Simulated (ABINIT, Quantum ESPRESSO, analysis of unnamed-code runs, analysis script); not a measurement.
# H_i in AlH3 (R-3c): levels and formation energies (Quantum ESPRESSO)

At which Fermi levels does H_i in AlH3 (R-3c) change its charge? Model: a cell of 64 host atoms with 1 H put in.

Method: Quantum ESPRESSO plane-wave DFT, PBEsol, GBRV 1.5 PBEsol potentials, in Quantum ESPRESSO 7.5.

### 1. Set-up

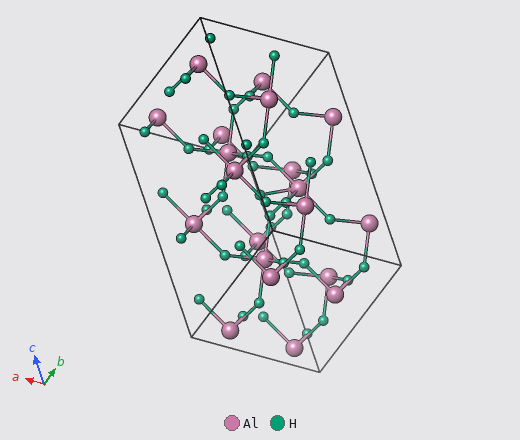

The starting structure, seen from a free direction (aluminium pink, hydrogen teal). Bonds to atoms that aren't drawn are left out. Some periodic images of atoms are drawn too.

The cell holds 65 atoms: 16 Al and 49 H. Its edges and angles: a = 9.315 Å, b = 9.315 Å, c = 9.315 Å, α = 55.6°, β = 55.6°, γ = 55.6°. It derives from AlH3 (space group R-3c). Nearest the centre at fractional (0.460, 0.107, 0.255): H65 at 0.00 Å, H5 at 1.47 Å, H54 at 1.47 Å, H4 at 1.55 Å, H7 at 1.61 Å, Al1 at 1.64 Å, Al42 at 2.08 Å, H40 at 2.39 Å.

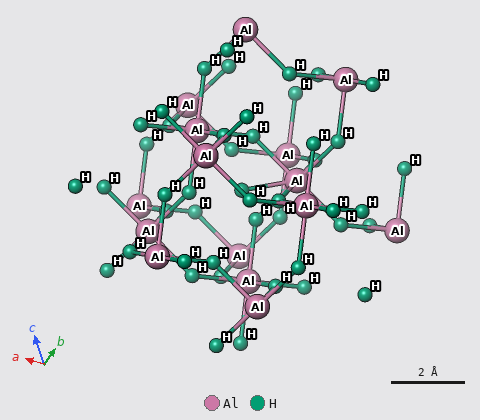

The atoms within 5 Å of the centre. Bonds to atoms that aren't drawn are left out.

Coordinates:

```xyz
65
Lattice="4.3441 2.5081 7.8486 -4.3441 2.5081 7.8486 0.0000 -5.0161 7.8486" Properties=species:S:1:pos:R:3 pbc="T T T"
Al    0.0000    0.0000    5.8865
Al    0.0000    0.0000    0.0000
H    -0.7544    1.2013    4.9054
H     1.4176    0.0527    4.9054
H     0.6631    1.2540    6.8675
H    -1.4176   -0.0527    6.8675
H     0.7544   -1.2013    6.8675
H    -0.6631   -1.2540    4.9054
Al    0.0000   -2.5081    9.8108
Al    0.0000   -2.5081    3.9243
H    -0.7544   -1.3067    8.8297
H     1.4176   -2.4553    8.8297
H     0.6631   -1.2540   10.7918
H    -1.4176   -2.5608   10.7918
H     0.7544   -3.7094   10.7918
H    -0.6631   -3.7621    8.8297
Al   -2.1720    1.2540    9.8108
Al   -2.1720    1.2540    3.9243
H    -2.9265    2.4553    8.8297
H    -0.7544    1.3067    8.8297
H    -1.5089    2.5081   10.7918
H    -3.5896    1.2013   10.7918
H    -1.4176    0.0527   10.7918
H    -2.8352    0.0000    8.8297
Al   -2.1720   -1.2540   13.7351
Al   -2.1720   -1.2540    7.8486
H    -2.9265   -0.0527   12.7540
H    -0.7544   -1.2013   12.7540
H    -1.5089    0.0000   14.7161
H    -3.5896   -1.3067   14.7161
H    -1.4176   -2.4553   14.7161
H    -2.8352   -2.5081   12.7540
Al    2.1720    1.2540    9.8108
Al    2.1720    1.2540    3.9243
H     1.4176    2.4553    8.8297
H     3.5896    1.3067    8.8297
H     2.8352    2.5081   10.7918
H     0.7544    1.2013   10.7918
H     2.9265    0.0527   10.7918
H     1.5089    0.0000    8.8297
Al    2.1720   -1.2540   13.7351
Al    2.1720   -1.2540    7.8486
H     1.4176   -0.0527   12.7540
H     3.5896   -1.2013   12.7540
H     2.8352    0.0000   14.7161
H     0.7544   -1.3067   14.7161
H     2.9265   -2.4553   14.7161
H     1.5089   -2.5081   12.7540
Al    0.0000    2.5081   13.7351
Al    0.0000    2.5081    7.8486
H    -0.7544    3.7094   12.7540
H     1.4176    2.5608   12.7540
H     0.6631    3.7621   14.7161
H    -1.4176    2.4553   14.7161
H     0.7544    1.3067   14.7161
H    -0.6631    1.2540   12.7540
Al    0.0000    0.0000   17.6594
Al    0.0000    0.0000   11.7729
H    -0.7544    1.2013   16.6783
H     1.4176    0.0527   16.6783
H     0.6631    1.2540   18.6404
H    -1.4176   -0.0527   18.6404
H     0.7544   -1.2013   18.6404
H    -0.6631   -1.2540   16.6783
H     1.5304    0.1427    6.4488
```

Known beforehand: the electronic dielectric constant, (5.00, 5.00, 5.21) along x, y and z, and the static one, (11.75, 11.75, 14.61) along x, y and z, from a response run on this crystal (DFPT, PBEsol, ph.x of Quantum ESPRESSO) at that run's own cell.

The cell's shortest repeat is 8.7 Å.

### 2. Quantum ESPRESSO: the charge states

Each charge needs its own total energy at its own relaxed structure. The atoms start from small random displacements, which break the symmetry of the ideal sites. A uniform background keeps charged cells neutral.

Method: Quantum ESPRESSO plane-wave DFT, PBEsol, GBRV 1.5 PBEsol potentials. One state in full; the table below says how the others differ.

The input, pw.in:

```
&CONTROL
  calculation = 'relax'
  prefix = 'pwscf'
  outdir = './tmp'
  pseudo_dir = './pseudo'
  tprnfor = .true.
  disk_io = 'low'
  nstep = 70
  forc_conv_thr = 0.00078
  etot_conv_thr = 0.0001
/
&SYSTEM
  ibrav = 0
  nat = 65
  ntyp = 2
  ecutwfc = 40
  ecutrho = 324
  nbnd = 52
  occupations = 'fixed'
  tot_charge = 1
  nosym = .true.
/
&ELECTRONS
  conv_thr = 6d-08
  electron_maxstep = 100
  mixing_beta = 0.5
/
&IONS
  ion_dynamics = 'bfgs'
/
ATOMIC_SPECIES
Al    26.9815 al_pbesol_v1.uspp.F.UPF
H      1.0080 h_pbesol_v1.4.uspp.F.UPF
CELL_PARAMETERS angstrom
   4.3440843242    2.5080583060    7.8486105122
  -4.3440843242    2.5080583060    7.8486105122
   0.0000000000   -5.0161164122    7.8486105112
ATOMIC_POSITIONS crystal
Al     0.2532149805    0.2442014247    0.2486222583
Al     0.0017270726    0.0045076315   -0.0065432265
[... 1 atom line left out ...]
H      0.3743862712    0.0438394688    0.2010583273
H      0.4528347004    0.3023127520    0.1181485028
[... 1 atom line left out ...]
H      0.3047057996    0.1249847669    0.4499463265
[... 32 atom lines left out ...]
H      0.5555025060    0.1998871063    0.3712638218
[... 1 atom line left out ...]
Al     0.5012732810   -0.0032095344    0.4963288168
[... 4 atom lines left out ...]
H      0.7966522438    0.1210146865    0.9580773919
H      0.5462109123    0.1976659113    0.8817958661
Al     0.7461767058    0.7534879934    0.2543289714
[... 1 atom line left out ...]
H      0.6954981856    0.8746093724    0.0542972472
[... 2 atom lines left out ...]
H      0.6237673124    0.9493518904    0.3053763062
[... 10 atom lines left out ...]
H      0.4659521069    0.1034045728    0.2517815844
K_POINTS crystal
1
0.25 0.25 0.25 1.0
```

The input, pp_potential.in:

```
&INPUTPP
  prefix = 'pwscf'
  outdir = './tmp'
  filplot = 'potential.dat'
  plot_num = 11
/
&PLOT
  nfile = 1
  filepp(1) = 'potential.dat'
  iflag = 3
  output_format = 6
  fileout = 'potential.cube'
/
```

The run is started by

```console
OMP_NUM_THREADS=1 mpirun -n 2 pw.x -in pw.in > pw.out
OMP_NUM_THREADS=1 mpirun -n 2 pp.x -in pp_potential.in > pp_potential.out
```

What it wrote:

```text
[shortened: banners, details of potentials and solvers, and blank lines are left out]
     bravais-lattice index     =            0
     lattice parameter (alat)  =      17.6021  a.u.
     unit-cell volume          =    3462.3941 (a.u.)^3
     number of atoms/cell      =           65
     number of atomic types    =            2
     number of electrons       =        96.00
     number of Kohn-Sham states=           52
     kinetic-energy cutoff     =      40.0000  Ry
     charge density cutoff     =     324.0000  Ry
     scf convergence threshold =      6.0E-08
     mixing beta               =       0.5000
     number of iterations used =            8  plain     mixing
     energy convergence thresh.=      1.0E-04
     force convergence thresh. =      7.8E-04
     Exchange-correlation= SLA  PW   PSX  PSC
                           (   1   4  10   8   0   0   0)
     nstep                     =           70
     crystal axes: (cart. coord. in units of alat)
               a(1) = (   0.466373   0.269260   0.842612 )
               a(2) = (  -0.466373   0.269260   0.842612 )
               a(3) = (   0.000000  -0.538521   0.842612 )
     PseudoPot. # 1 for Al read from file:
     al_pbesol_v1.uspp.F.UPF
     Pseudo is Ultrasoft + core correction, Zval =  3.0
[...]
PseudoPot. # 2 for H  read from file:
     h_pbesol_v1.4.uspp.F.UPF
     Pseudo is Ultrasoft, Zval =  1.0
     atomic species   valence    mass     pseudopotential
     Al                3.00    26.98150     Al( 1.00)
     H                 1.00     1.00800     H ( 1.00)
     No symmetry found
     site n.     atom                  positions (alat units)
[...]
k = 0.0000-0.0000 0.2967 ( 14823 PWs)   bands (ev):
    -7.9486  -6.7242  -5.9166  -5.4063  -5.1993  -5.0470  -5.0184  -4.9775
[...]
highest occupied, lowest unoccupied level (ev):     1.4430    3.1751
!    total energy              =    -162.88649340 Ry
     estimated scf accuracy    <       0.00000004 Ry
[...]
convergence has been achieved in   9 iterations
     Forces acting on atoms (cartesian axes, Ry/au):
     atom    1 type  1   force =    -0.12308845   -0.02711296   -0.02802660
[...]
Total force =     0.262811     Total SCF correction =     0.000206
[...]
number of scf cycles    =   1
     number of bfgs steps    =   0
     energy             new  =    -162.8864934015 Ry
     new trust radius        =       0.1291176572 bohr
[...]
ATOMIC_POSITIONS (crystal)
Al               0.2441346238        0.2501151605        0.2498992406
[...]
Self-consistent Calculation
[...]
k = 0.0000-0.0000 0.2967 ( 14823 PWs)   bands (ev):
    -7.5232  -6.4980  -5.7689  -5.2300  -5.1339  -5.0582  -4.9868  -4.9403
[...]
highest occupied, lowest unoccupied level (ev):     1.4373    4.5429
!    total energy              =    -163.08839363 Ry
[...]
convergence has been achieved in   5 iterations
     Forces acting on atoms (cartesian axes, Ry/au):
     atom    1 type  1   force =    -0.00030451   -0.00008069   -0.00003083
[...]
Total force =     0.002854     Total SCF correction =     0.000009
[...]
bfgs converged in  42 scf cycles and  41 bfgs steps
[...]
End of BFGS Geometry Optimization
     Final energy             =    -163.0883936296 Ry
[...]
ATOMIC_POSITIONS (crystal)
Al               0.2464692060        0.2542469675        0.2477976973
[...]
JOB DONE.
```

Wall time 9.9 min (2 MPI ranks of Arm Neoverse V2, shared host); peak memory 1.1 GiB; 20 min of CPU time.

The runs, on 2 MPI ranks of Arm Neoverse V2, shared host:

```csv
charge,moment held (μB),k-points,occupations,outcome,force calls,largest force component (eV/Å),time
−1,no spin,"one point at (¼, ¼, ¼)",fixed,not converged,70,-,17 min
0,1,"one point at (¼, ¼, ¼)",fixed,converged,41,0.019,21 min
0,1,2×2×2 shifted by half a step,fixed,converged,1,0.17,2 min
+1,no spin,"one point at (¼, ¼, ¼)",fixed,converged,42,0.018,9.9 min
+1,no spin,2×2×2 shifted by half a step,fixed,converged,1,0.049,46 s
−1,no spin,"one point at (¼, ¼, ¼)",0.01 eV wide,not converged,70,-,17 min
```

### 3. Corrections and levels

A charged cell interacts with its periodic copies and the background. The energy of a point charge, screened by the host's static dielectric constant, removes the leading part. The potential at far atoms (Gaussian weight of 0.7 Å), less the host's and less the model's, gives a shift, which enters times the charge.

The host is the defect-free supercell at the same k-points; band edges come from the unit cell, dense mesh. Chemical potentials: Al (fcc) and H (H2 molecule), in the same program.

Quantum ESPRESSO, by state, in eV:

```
charge  moment (μB)  energy over the host, electrons at the valence top  point-charge term  shift at far sites  its spread  correction
     0            1                                             -13.477              0.000               0.065       0.066       0.000
    +1            0                                             -16.853              0.206              -0.003       0.165       0.203
```

Potentials at atomic sites for charge +1, some of the atoms:

```csv
atom,"distance from the model charge, at the starting site (Å)",potential less the host's (eV),point-charge model (eV)
H5,1.469,0.089,-0.354
Al1,1.671,0.073,-0.268
H47,2.807,0.097,-0.021
H56,2.960,0.130,-0.012
H27,3.118,0.179,0.006
H35,3.311,0.178,0.015
Al33,3.595,0.096,0.021
H15,3.737,0.110,0.030
H31,3.855,0.180,0.050
Al25,4.003,0.099,0.057
H62,4.423,0.104,0.060
H52,4.583,-0.554,0.064
Al9,4.624,-0.051,0.066
Al17,4.747,0.158,0.061
H43,5.087,0.148,0.071
H14,5.226,-0.296,0.088
```

Levels between the charges obtained, the lowest state of each, in eV from the valence top:

```csv
level,corrected,uncorrected
(+1/0),3.173,3.376
```

Limit set by the element alone; other compounds of these elements are not counted. Chemical potentials from the elements' reference states: Al 0.00 eV, H -0.05 eV. Formation energies (Al-rich), with the Fermi level at the valence top and at the conduction bottom (gap 2.31 eV):

| charge | at valence top (eV) | at conduction bottom (eV) | correction included (eV) |
| --- | --- | --- | --- |
| +1 | -1.01 | 1.30 | 0.20 |
| 0 | 2.17 | 2.17 | 0.00 |

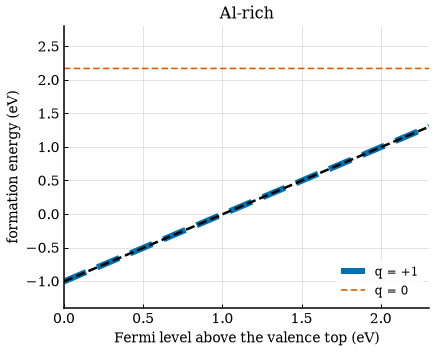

Formation energy against Fermi level; the thick line follows the lowest charge state.

Limit set by the element alone; other compounds of these elements are not counted. Chemical potentials from the elements' reference states: H 0.00 eV, Al -0.16 eV. Formation energy by charge state (H-rich; gap 2.31 eV):

| charge | at valence top (eV) | at conduction bottom (eV) | correction included (eV) |
| --- | --- | --- | --- |
| +1 | -1.06 | 1.25 | 0.20 |
| 0 | 2.11 | 2.11 | 0.00 |

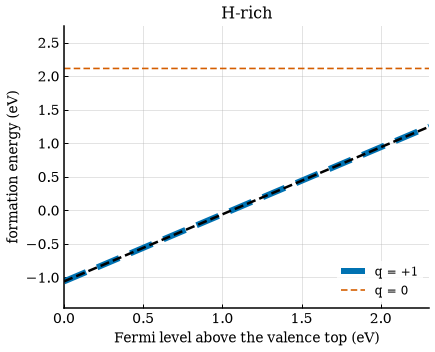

Formation energy against Fermi level; the thick line follows the lowest charge state.

### 4. Outcome

```
gap of the host                                                                                            : 2.31 eV
formation energy at charge plus 1, Fermi level at the valence top, the exchanged atoms from their elements : -1.06 eV
```

With Quantum ESPRESSO, H_i has no stable level inside the gap between charges 0 and +1 (the lowest state changes at (+1/0) 3.17 eV), in a gap of 2.31 eV. The largest correction, 0.203 eV at charge +1, is 0.206 eV from the point charge and -0.003 eV from the shift. Of the steps between neighbouring charges, (+1/0) (3.17 eV) lies outside the gap. Where such a step puts a carrier into a host band, it costs more at these k-points than at the band edge (no band-filling term is applied), and its value means little; where the carrier stays bound, the too small gap or a large relaxation puts the step outside. At charge 0 the highest filled level, taken at these k-points, reaches the height of the host's conduction bottom or passes it, so a bound state there is at best a resonance with the band. Runs at charge −1 gave no result, so steps to that charge are missing. The largest move off an ideal site is 1.1 Å at charge +1 and 1.2 Å at 0; each charge was relaxed from one start, so a lower structure may have been missed. The added atom ends up to 1.1 Å from its starting site, where the model charge stands; other sites weren't tried, so a charge may sit in a place that isn't its lowest. The potential shift scatters over the far sites; times the charge that is up to 0.16 eV, a measure of how far the corrections hold. At the relaxations' single k-point the defect-free supercell missed the unit cell's energy by 0.02 eV an atom, so the energies were taken again on a 2×2×2 mesh, where forces reach 0.17 eV/Å: the structures are not quite minima there. Under Al-rich conditions the lowest formation energy of the charges run is negative for Fermi levels from 0.00 to 1.00 eV. Under H-rich conditions the lowest formation energy of the charges run is negative for Fermi levels from 0.00 to 1.06 eV. The elemental reference is the H2 molecule, taken at 0 K, with no correction of the binding and no zero-point energy. What this leaves open: periodic copies of the defect are only 8.7 Å apart; PBEsol makes the gap too small and tends to spread out bound carriers; force components of up to 0.17 eV/Å remain in a run at the final settings.

[Logs are printed without paths, hosts, clocks, repeated set-up lines and the standing remarks that a program may print on its own settings, such as how far it seeks lower states.]

[Hosts, paths, dates, database ids (printed as entryN), source tags and the programs' standing remarks are cut or masked in the printed files.]

[Where a table of states has a column of steps, it counts the stored structures, which are thinned; the runs took as many ionic steps or more.]

[For some hosts the program warned that the k-mesh of the response run may be too coarse for force constants and the static dielectric constant; such warnings are not shown here.]
